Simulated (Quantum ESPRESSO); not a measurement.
## BP (F-43m): functionals and potentials for phonons

Wanted: the same phonon run on BP (F-43m) at several levels.

Main program and level: Quantum ESPRESSO 7.5; DFT LDA, scalar-relativistic, plane waves, PseudoDojo norm-conserving pseudopotentials.

**What experiment says.**

“Thermal expansion coefficients of high thermal conducting BAs and BP materials” (2019, arxiv:1906.04101) reports for BP, zinc blende, by single-crystal XRD (Mo K-alpha) (metal-flux-grown single crystal, 100 K): lattice constant a (cubic a at 100 K) 4.5383 ± 0.0008 Å.

For BP, zinc blende (synthetic BP; powder or crystal not specified, 300 K), “Boron phosphide under pressure: in situ study by Raman scattering and X-ray diffraction” (2015, arxiv:1505.05714) gives, by Raman scattering, 514.5 nm, backscattering: Raman mode (TO at Gamma (T2), ambient spectrum) 794 cm⁻¹ [very weak band; the pressure fit in the same paper quotes about 797 cm-1].

Most raw output is cut from this account.

## (1) Set-up

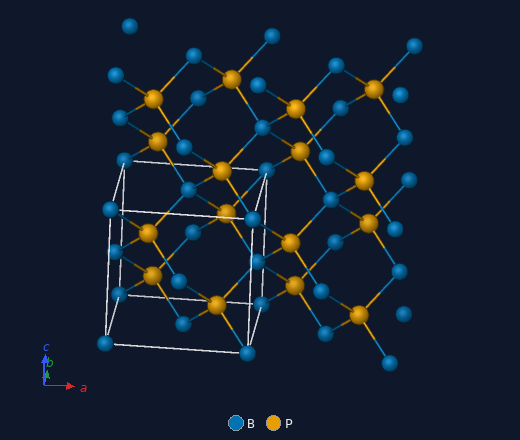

Start, viewed slightly off an axis; boron blue, phosphorus orange. 2×1×2 cells are drawn. This picture shows the conventional cell, with its axes. Bonds to atoms that aren't drawn are left out. Some periodic images of atoms are drawn too.

## (2) A probe with smearing

A cheap run with smearing and empty bands tells whether the crystal has a gap, which decides between fixed occupations and smearing later on.

File probe.in:

```
 &control
    calculation='scf',
    prefix='x',
    outdir='./tmp',
    pseudo_dir='./pseudo',
    tprnfor=.true.,
    tstress=.true.,
    verbosity='high',
 /
 &system
    ibrav=0,
    nat=2,
    ntyp=2,
    ecutwfc=76.0,
    occupations='smearing',
    smearing='gaussian',
    degauss=0.01,
 /
 &electrons
    conv_thr=1.0d-07,
    mixing_beta=0.7,
    electron_maxstep=100,
 /
ATOMIC_SPECIES
 B      10.8100  B.upf
 P      30.9738  P.upf
CELL_PARAMETERS angstrom
    -2.269000000    0.000000000    2.269000000
     0.000000000    2.269000000    2.269000000
    -2.269000000    2.269000000    0.000000000
ATOMIC_POSITIONS crystal
 B      0.000000000   0.000000000   0.000000000
 P      0.250000000   0.250000000   0.250000000
K_POINTS automatic
 6 6 6 0 0 0
```

Command:

```console
OMP_NUM_THREADS=1 mpirun -n 4 pw.x -nk 4 -in probe.in > probe.out
```

The job ended after 1.7 s (4 MPI ranks of Arm Neoverse V1, shared host).

Numbers from this step:

```
volume per atom   : 11.68 Å³
pressure          : -5.466 GPa
gap on the k-mesh : 1.315 eV
```

A gap of 1.3 eV opens on this mesh, so the crystal is taken as an insulator; the start stands at -5.5 GPa.

## (3) Relaxing the cell and atoms

The relaxation runs at a cutoff a fifth above that of the response, since stress converges more slowly with the basis than frequencies do. Forces and stress are brought to rest with tight thresholds.

File relax.in:

```
 &control
    calculation='vc-relax',
    prefix='x',
    outdir='./tmp',
    pseudo_dir='./pseudo',
    tprnfor=.true.,
    tstress=.true.,
    forc_conv_thr=2.0d-05,
    etot_conv_thr=1.0d-07,
    nstep=40,
 /
 &system
    ibrav=0,
    nat=2,
    ntyp=2,
    ecutwfc=91,
    occupations='fixed',
    nbnd=6,
 /
 &electrons
    conv_thr=1.0d-11,
    mixing_beta=0.7,
    electron_maxstep=100,
 /
 &ions
 /
 &cell
    press_conv_thr=0.2,
 /
ATOMIC_SPECIES
 B      10.8100  B.upf
 P      30.9738  P.upf
CELL_PARAMETERS angstrom
    -2.269000000    0.000000000    2.269000000
     0.000000000    2.269000000    2.269000000
    -2.269000000    2.269000000    0.000000000
ATOMIC_POSITIONS crystal
 B      0.000000000   0.000000000   0.000000000
 P      0.250000000   0.250000000   0.250000000
K_POINTS automatic
 10 10 10 0 0 0
```

Command:

```console
OMP_NUM_THREADS=1 mpirun -n 4 pw.x -nk 4 -in relax.in > relax.out
```

Wall time 17 s (4 MPI ranks); 66 s of CPU time.

The steps of the relaxation:

| step | energy less that of the first step (eV) | largest force (eV/Å) | pressure (GPa) | volume (Å³) |
| --- | --- | --- | --- | --- |
| 1 | 0.0000 | 0.0000 | -5.55 | 23.36 |
| 2 | -0.0135 | 0.0000 | -0.94 | 22.71 |
| 3 | -0.0138 | 0.0000 | 0.04 | 22.58 |
| 4 | -0.0138 | 0.0000 | 0.00 | 22.59 |
| 5 | -0.0138 | 0.0000 | 0.00 | 22.59 |

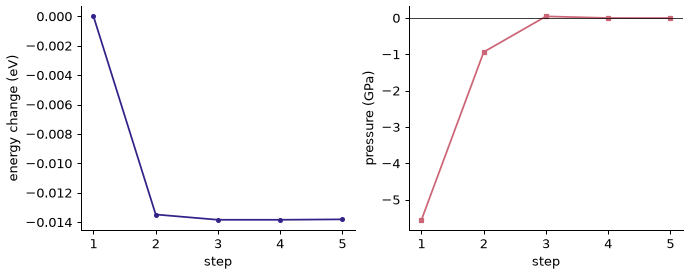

Energy and pressure along the relaxation.

| conventional cell, symmetrised | before | after | change |
| --- | --- | --- | --- |
| a (Å) | 4.538 | 4.487 | -1.1 % |
| b (Å) | 4.538 | 4.487 | -1.1 % |
| c (Å) | 4.538 | 4.487 | -1.1 % |
| volume (Å³/atom) | 11.68 | 11.29 | -3.3 % |

The relaxed structure:

```cif
data_structure
_symmetry_space_group_name_H-M 'P 1'
_symmetry_Int_Tables_number 1
_cell_length_a 3.1729
_cell_length_b 3.1729
_cell_length_c 3.1729
_cell_angle_alpha 60.000
_cell_angle_beta 60.000
_cell_angle_gamma 60.000
_cell_volume 22.59
loop_
_atom_site_label
_atom_site_type_symbol
_atom_site_fract_x
_atom_site_fract_y
_atom_site_fract_z
_atom_site_occupancy
B1 B 0.00000 0.00000 0.00000 1
P2 P 0.25000 0.25000 0.25000 1
```

The last row of the table of steps is pw.x's closing run on a basis chosen anew for the final cell, so its energy can jump.

Numbers from this step:

| Property | Result |
| --- | --- |
| volume per atom | 11.29 Å³ |
| pressure | -0.001 GPa |
| gap on the k-mesh | 1.163 eV |

The volume changes by -3.3 % from the cell with which this run began.

## (4) Ground state

Perturbation theory inherits every error of the wavefunctions, so the threshold is set near the limit of the arithmetic. With a gap, occupations are fixed, which also allows the response to an electric field.

File scf.in:

```
 &control
    calculation='scf',
    prefix='x',
    outdir='./tmp',
    pseudo_dir='./pseudo',
    tprnfor=.true.,
    tstress=.true.,
 /
 &system
    ibrav=0,
    nat=2,
    ntyp=2,
    ecutwfc=76.0,
    occupations='fixed',
    nbnd=6,
 /
 &electrons
    conv_thr=1.0d-12,
    mixing_beta=0.7,
    electron_maxstep=100,
 /
ATOMIC_SPECIES
 B      10.8100  B.upf
 P      30.9738  P.upf
CELL_PARAMETERS angstrom
    -2.243546484    0.000000000    2.243546484
     0.000000000    2.243546484    2.243546484
    -2.243546484    2.243546484    0.000000000
ATOMIC_POSITIONS crystal
 B      0.000000000   0.000000000   0.000000000
 P      0.250000000   0.250000000   0.250000000
K_POINTS automatic
 12 12 12 0 0 0
```

Command:

```console
OMP_NUM_THREADS=1 mpirun -n 4 pw.x -nk 4 -in scf.in > scf.out
```

Run time: 5.4 s. Hardware: 4 MPI ranks.

Read from the output:

- pressure: -0.04600 GPa
- gap on the k-mesh: 1.157 eV

The cell stands at -0.046 GPa, close enough for phonons.

## (5) Zone-centre response

At q = 0 one unit cell holds all displacements; symmetry groups them into irreducible representations that are solved one by one. The response to a field gives ε∞ and the Born charges, which polar modes need.

File ph.in:

```
phonons
 &inputph
    prefix='x',
    outdir='./tmp',
    fildyn='g.dyn',
    tr2_ph=1.0d-18,
    epsil=.true.,
 /
0.000000000000 0.000000000000 0.000000000000
```

Command:

```console
OMP_NUM_THREADS=1 mpirun -n 4 ph.x -nk 4 -in ph.in > ph.out
```

Wall time 65 s (4 MPI ranks).

This step gave:

```
miss of the charge sum rule                                       : 0.003640 e
largest acoustic frequency at the zone centre before the sum rule : -0.57 cm⁻¹
highest optical zone-centre mode (no LO-TO term)                  : 821.2 cm⁻¹
lowest optical zone-centre mode                                   : 821.2 cm⁻¹
mean high-frequency dielectric constant                           : 9.159
largest Born charge in size (third of the trace)                  : 0.6451 e
```

Born charge (rows field, columns displacement), before the sum rule (e), principal values of the symmetric part by kind of site:

| atom | atoms with these values | low | middle | high | mean |
| --- | --- | --- | --- | --- | --- |
| B1 | 1 | -0.6451 | -0.6451 | -0.6451 | -0.6451 |
| P2 | 1 | 0.6415 | 0.6415 | 0.6415 | 0.6415 |

In full for B1:

```
-0.6451  0.0000  0.0000
 0.0000 -0.6451  0.0000
 0.0000  0.0000 -0.6451
```

High-frequency dielectric tensor:

```
9.16 0.00 0.00
0.00 9.16 0.00
0.00 0.00 9.16
```

The acoustic modes at Γ come out as far as 0.6 cm⁻¹ from zero, where they should vanish, a small numerical error; the Born charges miss their sum rule by 0.0036 e, which is good.

## (6) Modes with the sum rule

A rigid shift of the crystal must cost nothing, but grids and finite bases break this; the acoustic sum rule is imposed before the matrix is diagonalised again. With Born charges the intensities follow, and the static dielectric tensor.

File dynmat.in:

```
 &input
    fildyn='g.dyn',
    asr='simple',
    fileig='dynmat.eig',
    lperm=.true.,
 /
```

Command:

```console
dynmat.x -in dynmat.in > dynmat.out
```

Wall time 0.46 s (1 thread).

Numbers from this step:

| Item | Value |
| --- | --- |
| mean static dielectric constant | 9.326 |

Unit eigenvectors of the mass-weighted matrix after the sum rule; no LO-TO term. The modes at Γ (shares of kinetic energy by element, %):

| mode | frequency (cm⁻¹) | symmetry | B % | P % |
| --- | --- | --- | --- | --- |
| 1 | 0.0 | acoustic | 26 | 74 |
| 2 | 0.0 | acoustic | 26 | 74 |
| 3 | 0.0 | acoustic | 26 | 74 |
| 4 | 821.2 | T2 | 74 | 26 |
| 5 | 821.2 | T2 | 74 | 26 |
| 6 | 821.2 | T2 | 74 | 26 |

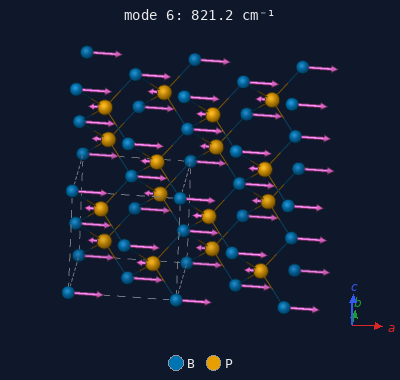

Displacement patterns of mode 6 at Γ; arrows are exaggerated. Bonds to atoms that aren't drawn are left out. 2×1×2 conventional cells are drawn. Some periodic images of atoms are drawn too.

Degenerate modes summed, no LO-TO term. Lines of the infrared spectrum (strongest = 100):

| position (cm⁻¹) | lines merged | label | IR intensity, relative |
| --- | --- | --- | --- |
| 821 | 3 | T2 | 100 |

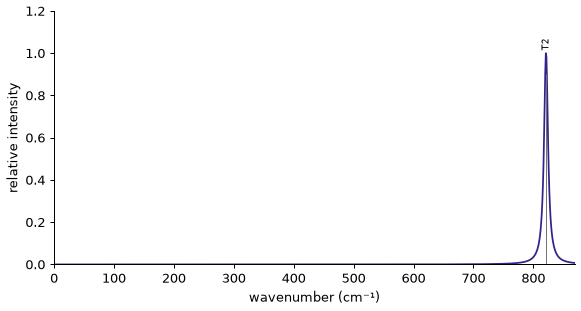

The infrared spectrum, broadened with Lorentzians of width 8 cm⁻¹; bars mark the lines.

Static dielectric tensor (ions relaxed, fixed cell):

```
9.33 0.00 0.00
0.00 9.33 0.00
0.00 0.00 9.33
```

The rule moves no optical mode by more than 0.1 cm⁻¹.

## (7) Modes along a direction of q (1 0 0)

A longitudinal polar mode sets up a macroscopic field that stiffens it; the term hangs on the direction from which q goes to zero.

File dynmat.in:

```
 &input
    fildyn='g.dyn',
    asr='simple',
    fileig='dynmat.eig',
    q(1)=1.0,
    q(2)=0.0,
    q(3)=0.0,
 /
```

Command:

```console
dynmat.x -in dynmat.in > dynmat.out
```

It took 0.45 s on 1 thread.

Numbers from this step:

```
highest mode moved by the LO-TO term : 828.6 cm⁻¹
```

Zone-centre frequencies as printed; negative means imaginary. Modes:

| mode | frequency (cm⁻¹) |
| --- | --- |
| 1 | 0 |
| 2 | 0 |
| 3 | 0 |
| 4 | 821.2 |
| 5 | 821.2 |
| 6 | 828.6 |

The field moves one mode, from 821 to 829 cm⁻¹; the others stay.

## (8) Relaxation, PBE, PseudoDojo NC

Each level has its own equilibrium cell, and frequencies belong to that cell.

The potential files change with the level, under the same file names as before.

This step: DFT PBE, scalar-relativistic, plane waves, PseudoDojo norm-conserving pseudopotentials (Quantum ESPRESSO 7.5).

relax.in: that of step 3 with these lines changed.

```diff
@@ -33,5 +33,5 @@
 CELL_PARAMETERS angstrom
-    -2.269000000    0.000000000    2.269000000
-     0.000000000    2.269000000    2.269000000
-    -2.269000000    2.269000000    0.000000000
+    -2.243546484    0.000000000    2.243546484
+     0.000000000    2.243546484    2.243546484
+    -2.243546484    2.243546484    0.000000000
 ATOMIC_POSITIONS crystal
```

Command:

```console
OMP_NUM_THREADS=1 mpirun -n 4 pw.x -nk 4 -in relax.in > relax.out
```

It took 20 s on 4 MPI ranks; 78 s of CPU time.

Relaxation path:

| step | energy less that of the first step (eV) | largest force (eV/Å) | pressure (GPa) | volume (Å³) |
| --- | --- | --- | --- | --- |
| 1 | 0.0000 | 0.0000 | 6.95 | 22.59 |
| 2 | -0.0191 | 0.0000 | 0.77 | 23.40 |
| 3 | -0.0194 | 0.0000 | 0.04 | 23.50 |
| 4 | -0.0194 | 0.0000 | 0.00 | 23.51 |
| 5 | -0.0194 | 0.0000 | 0.00 | 23.51 |

| conventional cell, symmetrised | before | after | change |
| --- | --- | --- | --- |
| a (Å) | 4.487 | 4.547 | +1.3 % |
| b (Å) | 4.487 | 4.547 | +1.3 % |
| c (Å) | 4.487 | 4.547 | +1.3 % |
| volume (Å³/atom) | 11.29 | 11.75 | +4.1 % |

Final coordinates:

```xyz
2
Lattice="-2.2736 0.0000 2.2736 0.0000 2.2736 2.2736 -2.2736 2.2736 0.0000" Properties=species:S:1:pos:R:3 pbc="T T T"
B     0.0000    0.0000    0.0000
P    -1.1368    1.1368    1.1368
```

Numbers from this step:

```yaml
volume_per_atom: 11.75 Å³
pressure: -0.001 GPa
gap_on_the_k_mesh: 1.260 eV
```

The volume changes by +4.1 % from the cell with which this run began.

## (9) Ground state, PBE, PseudoDojo NC

scf.in: that of step 4 with these lines changed.

```diff
@@ -25,5 +25,5 @@
 CELL_PARAMETERS angstrom
-    -2.243546484    0.000000000    2.243546484
-     0.000000000    2.243546484    2.243546484
-    -2.243546484    2.243546484    0.000000000
+    -2.273648564    0.000000000    2.273648564
+     0.000000000    2.273648564    2.273648564
+    -2.273648564    2.273648564    0.000000000
 ATOMIC_POSITIONS crystal
```

Command:

```console
OMP_NUM_THREADS=1 mpirun -n 4 pw.x -nk 4 -in scf.in > scf.out
```

Run time: 6 s. Hardware: 4 MPI ranks; 24 s of CPU time.

Numbers from this step:

```yaml
pressure: -0.019 GPa
gap_on_the_k_mesh: 1.257 eV
```

## (10) Zone-centre response, PBE, PseudoDojo NC

It starts from a fresh copy of the ground state of step 9.

ph.in is that of step 5.

Command:

```console
OMP_NUM_THREADS=1 mpirun -n 4 ph.x -nk 4 -in ph.in > ph.out
```

Run time: 72 s. Hardware: 4 MPI ranks; 4.8 min of CPU time.

Numbers from this step:

```
miss of the charge sum rule                                       : 0.003420 e
largest acoustic frequency at the zone centre before the sum rule : -0.81 cm⁻¹
highest optical zone-centre mode (no LO-TO term)                  : 800.0 cm⁻¹
lowest optical zone-centre mode                                   : 800.0 cm⁻¹
mean high-frequency dielectric constant                           : 9.144
largest Born charge in size (third of the trace)                  : 0.5023 e
```

Born charge (rows field, columns displacement), before the sum rule (e), principal values of the symmetric part by kind of site:

| atom | atoms with these values | low | middle | high | mean |
| --- | --- | --- | --- | --- | --- |
| B1 | 1 | -0.5023 | -0.5023 | -0.5023 | -0.5023 |
| P2 | 1 | 0.4989 | 0.4989 | 0.4989 | 0.4989 |

In full for P2:

```
0.4989 0.0000 0.0000
0.0000 0.4989 0.0000
0.0000 0.0000 0.4989
```

The acoustic modes at Γ come out as far as 0.8 cm⁻¹ from zero, where they should vanish, a small numerical error; the Born charges miss their sum rule by 0.0034 e, which is good.

## (11) Zone-centre analysis, PBE, PseudoDojo NC

File dynmat.in:

```
 &input
    fildyn='g.dyn',
    asr='simple',
    fileig='dynmat.eig',
    lperm=.true.,
 /
```

Command:

```console
dynmat.x -in dynmat.in > dynmat.out
```

It took 0.45 s on 1 thread.

Read from the output:

- mean static dielectric constant: 9.247

Unit eigenvectors of the mass-weighted matrix after the sum rule; no LO-TO term. The modes at Γ (shares of kinetic energy by element, %):

| mode | frequency (cm⁻¹) | symmetry | B % | P % |
| --- | --- | --- | --- | --- |
| 1 | 0.0 | acoustic | 26 | 74 |
| 2 | 0.0 | acoustic | 26 | 74 |
| 3 | 0.0 | acoustic | 26 | 74 |
| 4 | 800.0 | T2 | 74 | 26 |
| 5 | 800.0 | T2 | 74 | 26 |
| 6 | 800.0 | T2 | 74 | 26 |

With PBE and PseudoDojo NC the highest optical mode lies at 800 cm⁻¹, -2.6 % from the first level, in a cell 4.1 % larger.

## (12) A frozen mode, PBE, PseudoDojo NC

The atoms are moved along one mode, by 0.015 Å at most in any Cartesian component, and the restoring forces give its frequency without the response code: a check of the response kernel of this functional.

File frozen.in:

```
 &control
    calculation='scf',
    prefix='x',
    outdir='./tmp',
    pseudo_dir='./pseudo',
    tprnfor=.true.,
 /
 &system
    ibrav=0,
    nat=2,
    ntyp=2,
    ecutwfc=76.0,
    occupations='fixed',
    nbnd=6,
 /
 &electrons
    conv_thr=1.0d-11,
    mixing_beta=0.7,
    electron_maxstep=100,
 /
ATOMIC_SPECIES
 B      10.8100  B.upf
 P      30.9738  P.upf
CELL_PARAMETERS angstrom
    -2.273648564    0.000000000    2.273648564
     0.000000000    2.273648564    2.273648564
    -2.273648564    2.273648564    0.000000000
ATOMIC_POSITIONS crystal
 B     -0.003298663   0.003298663  -0.003298663
 P      0.251151136   0.248848864   0.251151136
K_POINTS automatic
 12 12 12 0 0 0
```

Command:

```console
OMP_NUM_THREADS=1 mpirun -n 4 pw.x -nk 4 -in frozen.in > frozen.out
```

Wall time 18 s (4 MPI ranks).

Read from the output:

* gap on the k-mesh: 1.096 eV
* frequency from the forces: 799.8 cm⁻¹
* frequency from linear response: 800 cm⁻¹

The forces give 799.8 cm⁻¹ against 800.0 cm⁻¹ from linear response after the sum rule.

## (13) Relaxation, vdW-DF-cx, GBRV ultrasoft

The potential files change with the level, under the same file names as before; they were made for another functional, which input_dft overrides.

This step: DFT vdW-DF-cx, scalar-relativistic, plane waves, GBRV ultrasoft pseudopotentials (Quantum ESPRESSO 7.5).

relax.in: that of step 8 with these lines changed.

```diff
@@ -15,3 +15,5 @@
     ntyp=2,
-    ecutwfc=91,
+    ecutwfc=48,
+    ecutrho=288.0,
+    input_dft='vdw-df-cx',
     occupations='fixed',
```

Command:

```console
OMP_NUM_THREADS=1 mpirun -n 4 pw.x -nk 4 -in relax.in > relax.out
```

The job ended after 32 s (4 MPI ranks; 2.1 min of CPU time).

Relaxation path:

| step | energy less that of the first step (eV) | largest force (eV/Å) | pressure (GPa) | volume (Å³) |
| --- | --- | --- | --- | --- |
| 1 | 0.0000 | 0.0000 | 4.98 | 22.59 |
| 2 | -0.0097 | 0.0000 | 0.51 | 23.16 |
| 3 | -0.0099 | 0.0000 | 0.02 | 23.23 |
| 4 | -0.0099 | 0.0000 | 0.00 | 23.23 |
| 5 | -0.0100 | 0.0000 | 0.00 | 23.23 |

| conventional cell, symmetrised | before | after | change |
| --- | --- | --- | --- |
| a (Å) | 4.487 | 4.530 | +0.9 % |
| b (Å) | 4.487 | 4.530 | +0.9 % |
| c (Å) | 4.487 | 4.530 | +0.9 % |
| volume (Å³/atom) | 11.29 | 11.62 | +2.9 % |

Final coordinates:

```xyz
2
Lattice="-2.2648 0.0000 2.2648 0.0000 2.2648 2.2648 -2.2648 2.2648 0.0000" Properties=species:S:1:pos:R:3 pbc="T T T"
B     0.0000    0.0000    0.0000
P    -1.1324    1.1324    1.1324
```

This step gave:

```
volume per atom   : 11.62 Å³
pressure          : -0.003000 GPa
gap on the k-mesh : 1.210 eV
```

The volume changes by +2.9 % from the cell with which this run began.

## (14) Self-consistent run for the response, vdW-DF-cx, GBRV ultrasoft

scf.in: that of step 9 with these lines changed.

```diff
@@ -12,3 +12,5 @@
     ntyp=2,
-    ecutwfc=76.0,
+    ecutwfc=40.0,
+    ecutrho=240.0,
+    input_dft='vdw-df-cx',
     occupations='fixed',
@@ -25,5 +27,5 @@
 CELL_PARAMETERS angstrom
-    -2.273648564    0.000000000    2.273648564
-     0.000000000    2.273648564    2.273648564
-    -2.273648564    2.273648564    0.000000000
+    -2.264818162    0.000000000    2.264818162
+     0.000000000    2.264818162    2.264818162
+    -2.264818162    2.264818162    0.000000000
 ATOMIC_POSITIONS crystal
```

Command:

```console
OMP_NUM_THREADS=1 mpirun -n 4 pw.x -nk 4 -in scf.in > scf.out
```

Elapsed: 18 s, on 4 MPI ranks; 73 s of CPU time.

Read from the output:

| Property | Result |
| --- | --- |
| pressure | 0.01 GPa |
| gap on the k-mesh | 1.205 eV |

(Continued in part 2 of 2.)

[Host names and launcher messages were left out of these logs when they were recorded.]

[Logs are printed without paths, hosts, clocks, repeated set-up lines and the standing remarks that a program may print on its own settings, such as how far it seeks lower states.]

[Hosts, paths, dates, database ids (printed as entryN), source tags and the programs' standing remarks are cut or masked in the printed files.]
